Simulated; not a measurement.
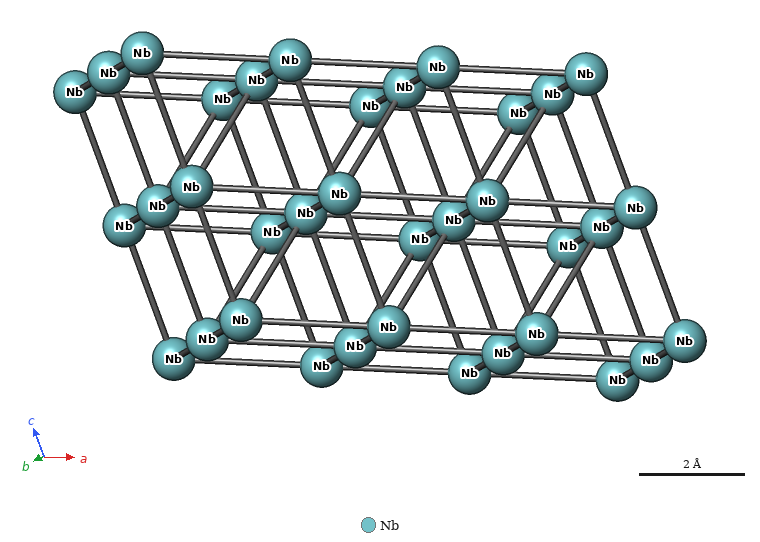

Fig. 1: The structure (ball-and-stick view of the cell of the calculation, repeated 3 × 2 × 2, seen at an oblique angle).

# Single-point calculation of Nb

- system: Nb (Im-3m, 1 atom in the cell)
- method: DFT, PBE, plane waves, PAW, Ueff = 4 eV on Nb d, no spin polarisation

The structure derives from a Materials Project entry.

What the program printed
```
Nb: projections on atomic orbitals take those of the free atom [Ar 3d10] 4s2 4p6 4d4 5s1, of charge +0.00 (hamiltonian.pseudopotentials.projection_atoms); the dataset's partial waves leave at most 4.9e-6 of an orbital's norm unspanned inside its sphere
Engine: dft, x86_64-unknown-linux-gnu
Pseudopotentials: kind: paw
Pseudopotential: Nb, paw, valence charge 13, recommended cutoff 420 eV (normal), Nb.paw
Functional definition: PBE
  parameter kappa = 0.804
  parameter beta = 0.06672455060314922
  exchange = pbe_x(kappa = kappa, mu = beta*pi^2/3)
  correlation = pbe_c(beta = beta)
Crystal: 1 atoms, lattice volume = 18.153 Å³
Basis set: ecut = 420 eV, 369 PW (Γ), exchange–correlation on 40×40×40 points (8 copies of the dense FFT grid, shifted against one another)
Bands: 11, of which v1, the nominal top of the filled ones, is band 7 counted from 1 (6 counted from 0)
Symmetry: 48 space group operations
Space group: Im-3m (ITA 229), of the structure as read, at distance tolerance 2.6e-5 Å
k-points: 195 of 5832
Non-local potential: Nb, projectors of the file, l = 0: 3, l = 1: 2, l = 2: 2, l = 3: 1
PAW form: soft (Blöchl's): semilocal exchange-correlation on the pseudo side does not see the compensation charge
PAW one-centre angular grid: Nb, 590 points (default); XC on 64 Gauss nodes
Initial density: superposition of atomic densities (chi_scale 0.1, normalization cell)
Initial wavefunctions: pseudopotential atomic-orbital guess
Functional: x = pbe(κ = 0.804, μ = 0.2195149727645171), c = pbe(β = 0.06672455060314922)
SCF iter   1: F=—  HF=-4547.846262 eV  |F-HF|=—  |Δ(HF+E_count)|=         —  Δρ=8.05e-2  dr2=1.34e0  ethr=3.10e-3  ⟨swp⟩=5.0  Hψ=11867  notcnv=0
preconditioner: auto → none  [metal: Δε(μ)=0.005 eV  Ē_g=7.758 eV  σ=0.100 eV  W_gap=0.03  n_scr=0 (ndim 8)  ℏωp=19.5 eV  f_vac=0.000  D(μ)=1.20/eV (n_scr^D=12)]
SCF iter   2: F=—  HF=-4547.383792 eV  |F-HF|=—  |Δ(HF+E_count)|=   4.62e-1  Δρ=2.66e-2  dr2=5.48e-2  ethr=3.10e-3  ⟨swp⟩=2.1  Hψ=5561  notcnv=0  defer=60
SCF iter   3: F=—  HF=-4547.398225 eV  |F-HF|=—  |Δ(HF+E_count)|=   1.44e-2  Δρ=1.11e-2  dr2=7.71e-3  ethr=4.21e-4  ⟨swp⟩=1.4  Hψ=2176  notcnv=0  defer=60
SCF iter   4: F=—  HF=-4547.410801 eV  |F-HF|=—  |Δ(HF+E_count)|=   1.26e-2  Δρ=2.21e-3  dr2=4.26e-4  ethr=5.93e-5  ⟨swp⟩=1.1  Hψ=2177  notcnv=0  defer=60
SCF iter   5: F=—  HF=-4547.412378 eV  |F-HF|=—  |Δ(HF+E_count)|=   1.58e-3  Δρ=1.67e-4  dr2=3.04e-6  ethr=3.28e-6  ⟨swp⟩=2.2  Hψ=2916  notcnv=0  defer=60
SCF iter   6: F=—  HF=-4547.412384 eV  |F-HF|=—  |Δ(HF+E_count)|=   5.56e-6  Δρ=9.67e-6  dr2=6.89e-9  ethr=7.69e-10  ⟨swp⟩=5.1  Hψ=11483  notcnv=0
SCF iter   7: F=-4547.412384 eV  HF=-4547.412384 eV  |F-HF|=2.64e-11  |Δ(HF+E_count)|=  2.03e-10  Δρ=6.36e-7  dr2=2.34e-11  ethr=5.30e-11  ⟨swp⟩=1.7  Hψ=6366  notcnv=0
SCF 1 converged in 7 iterations: F = -4547.412384 eV  dr2 = 2.34e-11
  greatest PAW one-centre occupation: 0.998 electrons in one spin orbital (limit 2), on the Nb atom at site 0 (counted from 0), in its partial waves of l = 0
SCF converged after 7 iterations
Free energy (F): -4547.412384 eV
Harris-Foulkes:  -4547.412384 eV  (|F-HF|=2.64e-11)
Internal energy: -4547.404988 eV  (E = F + TS)
E sigma→0 (E₀):  -4547.408686 eV
Entropy (-TS):   -0.007396 eV (-7.396 meV/atom)
Fermi energy:    17.775103 eV
--- Per-component energies (eV) ---
  E_band       = -68.407484
  E_kinetic    = 395.069925
  E_local      = -697.924339  (includes V_loc(G=0)·N_el)
  E_nonlocal   = 119.774088
  E_hartree    = 217.239958
  E_xc         = -175.729071
  E_vxc        = -213.196760  (∫ρ·V_xc dr)
  E_hubbard    = 4.843929  (on-site DFT+U / exact-exchange correction)
  E_vhub       = 1.044573  (the Hubbard potential's part of the band-sum identity)
  E_paw        = -3073.382533  (= ΣΔE_a)
  E_vpaw       = -107.654785  (= ΣTr[D̂ρ^β])
  E_aug_tail   = 0.000006  (compensation charges beyond the density's cutoff)
  E_ewald      = -1337.296950
  E_smearing   = -0.007396  (= −TS)
  E_closure    = -0.000000  (closes the sum)
  Σ components = -4547.412384   (vs F -4547.412384, Δ=0.00e0)
--- Forces (eV/Å), atoms counted from 1 ---
  atom   1  Nb     0.00000000    -0.00000000     0.00000000
  max |Σ_I F_I| component: 4.93e-32 eV/Å
--- Stress (GPa, compression-positive) ---
        2.407309       0.000000      -0.000000
        0.000000       2.407309      -0.000000
       -0.000000       0.000000       2.407309
  P = ⅓ Tr σ = 2.4073 GPa (24.073 kbar)
--- Band table (eV; the first three rows and the last of 195) ---
  k-point 0: bands = ["-36.7331", "-12.0602", "-12.0602", "-12.0602", "11.7190", "18.0717", "18.0717", "18.0717", "21.4145", "21.4145", "31.7290"]
  k-point 1: bands = ["-36.7261", "-12.1033", "-12.0732", "-12.0605", "11.8457", "17.9933", "18.0543", "18.1926", "21.2900", "21.4141", "31.8341"]
  k-point 2: bands = ["-36.7055", "-12.2261", "-12.1107", "-12.0615", "12.2103", "17.7767", "17.9858", "18.5508", "21.0161", "21.4193", "32.0930"]
  k-point 194: bands = ["-36.3263", "-12.9680", "-12.9680", "-12.9680", "14.4855", "14.4855", "23.2572", "23.2572", "23.2572", "26.6170", "26.6170"]
Occupation matrices written to [file]
```

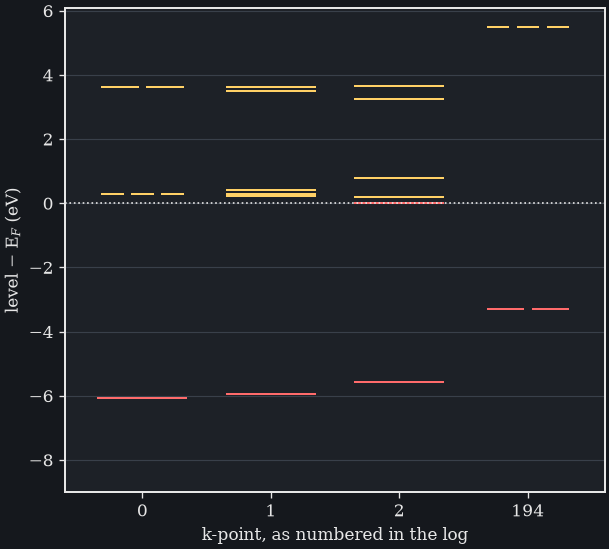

Fig. 2: Kohn–Sham levels near the Fermi level (dotted) at the few k-points that the log prints; levels within 0.02 eV of each other stand side by side. The system is metallic on the full mesh.

This output came from the following input.

Input file
```yaml
crystal:
  lattice:
    - [-1.6556196589, 1.6556196589, 1.6556196589]
    - [1.6556196589, -1.6556196589, 1.6556196589]
    - [1.6556196589, 1.6556196589, -1.6556196589]
  atoms:
    - { symbol: Nb, position: [0.0, 0.0, 0.0] }
basis:
  ecutwfc: 420
kpoints:
  mp_grid: { grid: [18, 18, 18] }
hamiltonian:
  xc: pbe
  hubbard: { sites: [{ species: Nb, l: d, u_eff: 4.0 }], double_counting: fll }
scf:
  occupations: { method: gaussian, width: 0.1 }
output:
  forces: true
  eigenvalues: true
  stress: true
```

Run as:
```bash
dft run input.yaml --threads 8 --pin off --max-ram 20480MiB --backend cpu --events-out ev --progress --plain --runs-dir out
```

Summary

- outcome: converged
- space group (tolerance 0.01 Å): Im-3m (229)
- electrons treated: 13
- free energy: −4547.4124 eV
- Fermi energy: 17.775 eV
- gap on the k-point mesh: none (metallic)
- pressure: 2.41 GPa
- largest force (length of the vector): under 0.001 eV/Å
- hardware: 8 threads of Intel Xeon @ 2.70GHz, 189 GiB of memory available, shared host
- wall time: 1.3 s (CPU time 6 s)
- peak memory: 0.36 GiB

Notes

Settings chosen away from the usual ones: hamiltonian.hubbard set to {"sites": [{"species": "Nb", "l": "d", "u_eff": 4.0}], "double_counting": "fll"}.
